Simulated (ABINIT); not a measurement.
# CaS (Oldhamite): G0W0 with ABINIT, start to end, part 2 of 2

How does a plane-wave GW calculation on CaS (Oldhamite) run from the first input to the gap?

ABINIT 10.8.3; PBE and many-body steps on it, plane waves. Known limits of the many-body steps: not at the basis limit.

So far. Step 2 (Ground state): The gap is indirect, with the least direct gap 0.81 eV higher. Step 3 (Bands along the symmetry lines): The gap is 2.353 eV, as in the run before at this level.

The database entry behind the starting cell differs from later determinations by our own check (0.1 to 0.3 % short, probably kX units), so it need not match the best structure at ambient conditions.

## (4) Empty states on the mesh, 6×6×6 mesh, 140 bands

Level of this step: DFT, PBE, plane waves, norm-conserving pseudopotentials (ABINIT).

The sums over transitions need many empty states on a uniform mesh; this step solves for them.

Contents of run.abi:

```
acell 3*1.0 Angstrom
rprim 
  -0.000000000000 2.843000000000 2.843000000000
  2.843000000000 -0.000000000000 2.843000000000
  2.843000000000 2.843000000000 -0.000000000000
ntypat 2
znucl 20 16
natom 2
typat 1 2
xred 
  0.000000000000 0.000000000000 0.000000000000
  0.500000000000 0.500000000000 0.500000000000
pp_dirpath "pseudos"
pseudos "Ca.upf, S.upf"
ecut 28
ngkpt 6 6 6
nshiftk 1
shiftk 0 0 0
kptopt 1
chksymbreak 0
irdden 1
istwfk *1
nband 140
prtvol 0
optdriver 6
gwr_task "HDIAGO"
paral_kgb 0
occopt 1
indata_prefix "in"
outdata_prefix "out"
tmpdata_prefix "tmp"
```

Started as:

```bash
$ OMP_NUM_THREADS=1 mpirun -n 4 abinit run.abi > log
```

Numbers of over 12 decimals in the logs are rounded to 6 here.

The log of the run:

```text
[banner, memory and clock lines left out]
.Version 10.8.3 of ABINIT. v10.8.2 released Aug 2026.

 Symmetries : space group Fm -3 m (#225); Bravais cF (face-center cubic)
[... echo of the input left out ...]
== DATASET  1 ==================================================================
-   mpi_nproc: 4, omp_nthreads: 1 (-1 if OMP is not activated)

--- !DatasetInfo
iteration_state: {dtset: 1, }
dimensions: {natom: 2, nkpt: 16, mband: 140, nsppol: 1, nspinor: 1, nspden: 1, mpw: 2210, }
cutoff_energies: {ecut:  28.0, pawecutdg:  -1.0, }
electrons: {nelect:   1.60000000E+01, charge:   0.00000000E+00, occopt:   1.00000000E+00, tsmear:   1.00000000E-02, }

.Using double precision arithmetic; gwpc =  8

- Reading GS density from: in_DEN

--- Pseudopotential description ------------------------------------------------
- Ca Generated using ONCVPSP code by D. R. Hamann
- 20.00000  10.00000  171031                  znucl, zion, pspdat
12 -101130 2 -1 1766                          pspcod,pspxc,lmax,lloc,mmax
     nproj     2     2     2
  pspatm : epsatm=   12.33471919
         --- l  ekb(1:nproj) -->
             0   10.063789    0.972391
             1    3.049878    0.471799
             2   -3.406671   -1.078890
 pspatm: atomic psp has been read  and splines computed

- S Generated using ONCVPSP code by D. R. Hamann
- 16.00000   6.00000  171031                  znucl, zion, pspdat
12 -101130 2 -1 1146                          pspcod,pspxc,lmax,lloc,mmax
     nproj     2     2     2
  pspatm : epsatm=    9.01821529
         --- l  ekb(1:nproj) -->
             0    6.763951    0.574108
             1    3.227080    0.887329
             2   -3.547662   -0.986524
 pspatm: atomic psp has been read  and splines computed

   3.41646952E+02                                ecore*ucvol(ha*bohr**3)

 Total charge density [el/Bohr^3]
)     Maximum=    7.5583E-01  at reduced coord.    0.0750    0.9000    0.9750
)     Minimum=    1.0309E-03  at reduced coord.    0.5000    0.5000    0.5000
   Integrated=    1.6000E+01

 === KS gaps after direct diagonalization ===
 Indirect band gap semiconductor
 Fundamental gap:     2.353 (eV)
   VBM:     4.216 (eV) at k: [ 0.0000E+00,  0.0000E+00,  0.0000E+00]
   CBM:     6.569 (eV) at k: [ 5.0000E-01,  5.0000E-01,  0.0000E+00]
 Direct gap:         3.162 (eV) at k: [ 5.0000E-01,  5.0000E-01,  0.0000E+00]

== END DATASET(S) ==============================================================

 -outvars: echo values of variables after computation  --------
           etotal      0.0000000000E+00
            nband         140
             nkpt          16
          spgroup         225
 [... the other variables as echoed above ...]

 Calculation completed.
```

Run time: 46 s. Hardware: 4 MPI ranks of Arm Neoverse V1, shared host; peak memory 1.3 GiB; 3.1 min of CPU time.

This step gave:

```
gap                                                           : 2.353 eV
k of the valence top                                          : 0, 0, 0
k of the conduction bottom                                    : 0.5, 0.5, 0
least direct gap                                              : 3.162 eV
k points computed                                             : 16
lowest point of the top converged band, above the valence top : 98.6398 eV
```

On this mesh the gap is 2.353 eV.

## (5) Screening, 6×6×6 mesh, 132 bands, screening to 179.6 eV

The RPA dielectric matrix is built and inverted for each q.

This step: RPA screening on PBE, plane waves, norm-conserving pseudopotentials.

Changes to run.abi since step 4:

```diff
@@ -20,10 +20,11 @@
 chksymbreak 0
-irdden 1
 istwfk *1
-nband 140
-prtvol 0
-optdriver 6
-gwr_task "HDIAGO"
-paral_kgb 0
 occopt 1
+irdwfk 1
+optdriver 3
+nband 132
+ecuteps 6.6
+inclvkb 2
+awtr 1
+symchi 1
 indata_prefix "in"
```

The log of the run:

```text
.Version 10.8.3 of ABINIT. v10.8.2 released Aug 2026.

 Symmetries : space group Fm -3 m (#225); Bravais cF (face-center cubic)
[... echo of the input left out ...]
== DATASET  1 ==================================================================
-   mpi_nproc: 4, omp_nthreads: 1 (-1 if OMP is not activated)

--- !DatasetInfo
iteration_state: {dtset: 1, }
dimensions: {natom: 2, nkpt: 16, mband: 132, nsppol: 1, nspinor: 1, nspden: 1, mpw: 2210, }
cutoff_energies: {ecut:  28.0, pawecutdg:  -1.0, }
electrons: {nelect:   1.60000000E+01, charge:   0.00000000E+00, occopt:   1.00000000E+00, tsmear:   1.00000000E-02, }

 SCREENING: Calculation of the susceptibility and dielectric matrices

 Based on a program developped by R.W. Godby, V. Olevano, G. Onida, and L. Reining.
 Incorporated in ABINIT by V. Olevano, G.-M. Rignanese, and M. Torrent.
.Using double precision arithmetic ; gwpc =  8

[... cell and pseudopotentials left out ...]
--------------------------------------------------------------------------------

 ==== K-mesh for the wavefunctions ====
 Number of points in the irreducible wedge :    16
[... list of points left out ...]
 Together with 48 symmetry operations and time-reversal symmetry
 yields   216 points in the full Brillouin Zone.

 ==== Q-mesh for the screening function ====
 Number of points in the irreducible wedge :    16
[... list of points left out ...]
 Together with 48 symmetry operations and time-reversal symmetry
 yields   216 points in the full Brillouin Zone.

 setmesh: FFT mesh size selected  =    27x   27x   27
          total number of points  =        19683

 vcoul_init : cutoff-mode = AUXILIARY_FUNCTION
 q-points for optical limit:   1
     1)      0.000010    0.000020    0.000030

- screening: taking advantage of time-reversal symmetry
- Maximum band index for partially occupied states nbvw = 8
- Remaining bands to be divided among processors   nbcw = 124
- Number of bands treated by each node ~31

 Number of electrons calculated from density =   16.0000; Expected =   16.0000
 average of density, n =  0.051590
 r_s =    1.6664
 omega_plasma =   21.9097 [eV]

 calculating chi0 at frequencies [eV] :
  1    0.000000E+00    0.000000E+00
  2    0.000000E+00    2.190973E+01

--------------------------------------------------------------------------------
  q-point number  1        q = ( 0.000000, 0.000000, 0.000000) [r.l.u.]
--------------------------------------------------------------------------------
[... chi0 elements left out ...]
 For q-point:  0.000010 0.000020 0.000030
  dielectric constant =   4.7058
  dielectric constant without local fields =   5.5355

  Average fulfillment of the sum rule on Im[epsilon] for q-point    1 :     77.48  [%]
[... wings left out ...]
  q-point number  2        q = ( 0.166667, 0.000000, 0.000000) [r.l.u.]
--------------------------------------------------------------------------------
[... chi0 elements left out ...]
  Average fulfillment of the sum rule on Im[epsilon] for q-point    2 :     83.35  [%]

 [... 14 further q-points ...]
```

Wall time 3 min (4 MPI ranks); peak memory 1.2 GiB; 12 min of CPU time.

This step gave:

| Item | Value |
| --- | --- |
| ε∞ with local fields, on this mesh, along the program's q direction | 4.706 |
| the same without local fields | 5.535 |
| plasma frequency | 21.91 eV |
| plane waves in the screening matrix | 259 |

Local fields lower ε∞ by 15 %.

## (6) Self-energy, 6×6×6 mesh, 132 bands, screening to 179.6 eV

The self-energy is evaluated for the states that the input lists, and the levels follow from it, in one-shot runs by the linearised quasiparticle equation.

This step: G0W0 on PBE, plane waves, norm-conserving pseudopotentials.

Changes to run.abi since step 5:

```diff
@@ -23,8 +23,17 @@
 irdwfk 1
-optdriver 3
+optdriver 4
 nband 132
+gwcalctyp 0
+ecutsigx 28
+symsigma 1
+nkptgw 2
+kptgw 
+  0.0000000000 0.0000000000 0.0000000000
+  0.5000000000 0.5000000000 0.0000000000
+bdgw 
+  6 11
+  7 10
 ecuteps 6.6
-inclvkb 2
-awtr 1
-symchi 1
+irdscr 1
+ppmodel 1
 indata_prefix "in"
```

The log of the run:

```text
.Version 10.8.3 of ABINIT. v10.8.2 released Aug 2026.

 Symmetries : space group Fm -3 m (#225); Bravais cF (face-center cubic)
[... echo of the input left out ...]
== DATASET  1 ==================================================================
-   mpi_nproc: 4, omp_nthreads: 1 (-1 if OMP is not activated)

--- !DatasetInfo
iteration_state: {dtset: 1, }
dimensions: {natom: 2, nkpt: 16, mband: 132, nsppol: 1, nspinor: 1, nspden: 1, mpw: 2210, }
cutoff_energies: {ecut:  28.0, pawecutdg:  -1.0, }
electrons: {nelect:   1.60000000E+01, charge:   0.00000000E+00, occopt:   1.00000000E+00, tsmear:   1.00000000E-02, }

 SIGMA: Calculation of the GW corrections

 Based on a program developped by R.W. Godby, V. Olevano, G. Onida, and L. Reining.
 Incorporated in ABINIT by V. Olevano, G.-M. Rignanese, and M. Torrent.
.Using double precision arithmetic ; gwpc =  8

[... cell and pseudopotentials left out ...]
--------------------------------------------------------------------------------

 ==== K-mesh for the wavefunctions ====
 Number of points in the irreducible wedge :    16
[... list of points left out ...]
 Together with 48 symmetry operations and time-reversal symmetry
 yields   216 points in the full Brillouin Zone.

 ==== Q-mesh for screening function ====
 Number of points in the irreducible wedge :    16
[... list of points left out ...]
 Together with 48 symmetry operations and time-reversal symmetry
 yields   216 points in the full Brillouin Zone.

 vcoul_init : cutoff-mode = AUXILIARY_FUNCTION
 q-points for optical limit:   1
     1)      0.000010    0.000020    0.000030
 setmesh: FFT mesh size selected  =    40x   40x   40
          total number of points  =        64000

 Number of electrons calculated from density =   16.0000; Expected =   16.0000
 average of density, n =  0.051590
 r_s =    1.6664
 omega_plasma =   21.9097 [eV]

 === KS Band Gaps ===
  >>>> For spin  1
   Minimum direct gap =   3.1624 [eV], located at k-point      :   0.5000  0.5000  0.0000
   Fundamental gap    =   2.3533 [eV], Top of valence bands at :   0.0000  0.0000  0.0000
                                       Bottom of conduction at :   0.5000  0.5000  0.0000
 SIGMA fundamental parameters:
 PLASMON POLE MODEL  1
 number of plane-waves for SigmaX                 2133
 number of plane-waves for SigmaC and W            259
 number of plane-waves for wavefunctions          2133
 number of bands                                   132
 number of independent spin polarizations            1
 number of spinorial components                      1
 number of k-points in IBZ                          16
 number of q-points in IBZ                          16
 number of symmetry operations                      48
 number of k-points in BZ                          216
 number of q-points in BZ                          216
 number of frequencies for dSigma/dE                 9
 frequency step for dSigma/dE [eV]                0.25
 number of omega for Sigma on real axis              0
 max omega for Sigma on real axis  [eV]           0.00
 zcut for avoiding poles [eV]                     0.10

 EPSILON^-1 parameters (SCR file):
 dimension of the eps^-1 matrix on file            259
 dimension of the eps^-1 matrix used               259
 number of plane-waves for wavefunctions          2133
 number of bands                                   132
 number of q-points in IBZ                          16
 number of frequencies                               2
 number of real frequencies                          1
 number of imag frequencies                          1

 matrix elements of self-energy operator (all in [eV])

 Perturbative Calculation

--- !SelfEnergy_ee
iteration_state: {dtset: 1, }
kpoint     : [   0.000,    0.000,    0.000, ]
spin       : 1
KS_gap     :    4.163
QP_gap     :    6.564
Delta_QP_KS:    2.401
data: !SigmaeeData |
     Band     E0 <VxcDFT>   SigX SigC(E0)      Z dSigC/dE  Sig(E)    E-E0       E
        6   4.216 -13.121 -16.165   1.627   0.782  -0.278 -14.230  -1.108   3.107
        7   4.216 -13.121 -16.165   1.627   0.782  -0.278 -14.230  -1.108   3.107
        8   4.216 -13.121 -16.165   1.627   0.782  -0.278 -14.230  -1.108   3.107
        9   8.379 -12.202  -6.230  -4.375   0.809  -0.235 -10.910   1.293   9.671
       10   8.379 -12.202  -6.230  -4.375   0.809  -0.235 -10.910   1.293   9.671
       11   8.379 -12.202  -6.230  -4.375   0.809  -0.235 -10.910   1.293   9.671

--- !SelfEnergy_ee
iteration_state: {dtset: 1, }
kpoint     : [   0.500,    0.500,    0.000, ]
spin       : 1
KS_gap     :    3.162
QP_gap     :    5.153
Delta_QP_KS:    1.991
data: !SigmaeeData |
     Band     E0 <VxcDFT>   SigX SigC(E0)      Z dSigC/dE  Sig(E)    E-E0       E
        7   3.407 -12.647 -16.072   1.885   0.780  -0.282 -13.848  -1.202   2.205
        8   3.407 -12.647 -16.072   1.885   0.780  -0.282 -13.848  -1.202   2.205
        9   6.569 -10.205  -5.492  -3.751   0.819  -0.220  -9.417   0.789   7.358
       10   9.816 -15.060  -8.148  -4.610   0.802  -0.247 -13.214   1.846  11.662

== END DATASET(S) ==============================================================
================================================================================

 -outvars: echo values of variables after computation  --------
           etotal      0.0000000000E+00
            nband         132
             nkpt          16
          spgroup         225
 [... the other variables as echoed above ...]

 Calculation completed.
```

Elapsed: 27 s, on 4 MPI ranks; peak memory 1.4 GiB.

Numbers from this step:

- G0W0 gap on the points computed: 4.251 eV
- starting gap on the mesh: 2.353 eV
- k of the valence top: 0, 0, 0
- k of the conduction bottom: 0.5, 0.5, 0
- Z at the valence top: 0.782
- Z at the conduction bottom: 0.819
- least direct G0W0 gap on the computed points: 5.153 eV

The gap on the mesh goes from 2.35 eV to 4.25 eV, a correction of +1.90 eV.

Limits: finite bands, cutoff and mesh. v1 is the top filled band, c1 the lowest empty one. Levels before and after the correction, in eV, zero at the valence-band top of each column:

```tsv
	conduction bottom	valence top
Kohn-Sham	2.35	0.00
G0W0	4.25	0.00
```

```tsv
	level	energy (eV)
Kohn-Sham	Γ v3-v1	0.000
Kohn-Sham	Γ c1-c3	4.163
Kohn-Sham	(0.5 0.5 0) v2-v1	-0.809
Kohn-Sham	(0.5 0.5 0) c1	2.353
Kohn-Sham	(0.5 0.5 0) c2	5.600
G0W0	Γ v3-v1	0.000
G0W0	Γ c1-c3	6.564
G0W0	(0.5 0.5 0) v2-v1	-0.902
G0W0	(0.5 0.5 0) c1	4.251
G0W0	(0.5 0.5 0) c2	8.555
```

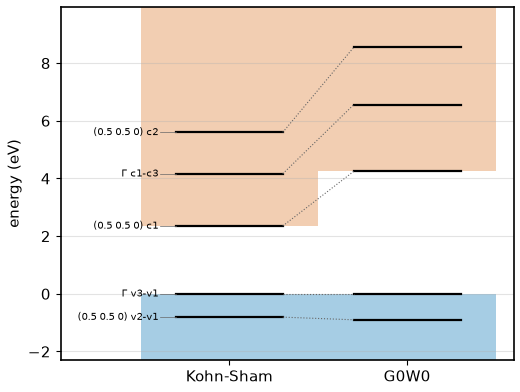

Levels before and after the correction. Shaded: valence and conduction bands.

## (7) Where the time went

Times are wall times on 4 MPI ranks of Arm Neoverse V1, shared host, good to a factor of about two.

```tsv
step	time	share	memory (GiB)
ground state	6.7 s	2 %	0.28
bands along the symmetry lines	12 s	5 %	0.26
empty states on the mesh	46 s	17 %	1.3
screening	3 min	66 %	1.2
self-energy	27 s	10 %	1.4
```

## (8) Outcome

| Quantity | Value |
| --- | --- |
| PBE gap | 2.35 eV, indirect |
| G0W0 gap on the mesh | 4.25 eV |
| GW settings | 6×6×6 mesh, 132 bands, screening to 179.6 eV, Godby-Needs plasmon pole |
| known limits | not at the basis limit |

What this shows: G0W0 moves the gap on the mesh from 2.35 eV to 4.25 eV (+1.90 eV), with Z of 0.78 and 0.82 at the edges. Local fields lower the RPA ε∞ on this mesh from 5.54 to 4.71. Only 2 of the mesh's irreducible points were corrected, so a valley elsewhere could overtake. The dearest step here is «screening». Bands and cutoff are finite, so the gap is not at the basis limit. The miss can reach some tenths of an eV and take either sign; the mesh is an error of its own. In the G0W0 run levels were corrected at 2 k points alone, so a gap called «on the mesh» is the least over those, and an edge elsewhere would be missed.

[Paths, hosts, dates, memory and timing lines, banners, echoed tables and standing remarks are left out of the program output.]

[Logs are printed without paths, hosts, clocks, repeated set-up lines and the standing remarks that a program may print on its own settings, such as how far it seeks lower states.]

[Runs of the session that timed out or met a known fault of the program may be left out.]

[Hosts, paths, dates, database ids (printed as entryN), source tags and the programs' standing remarks are cut or masked in the printed files.]

[G0W0 gaps are taken among the corrected bands and points alone; a level outside them can change the order at an edge.]

[Where the unnamed code stands beside ABINIT at settings called matched, ABINIT's density can come from a denser mesh and the files from another edition; pairs whose starting gaps differed by over 0.03 eV were left out, so agreement reads better than it is.]
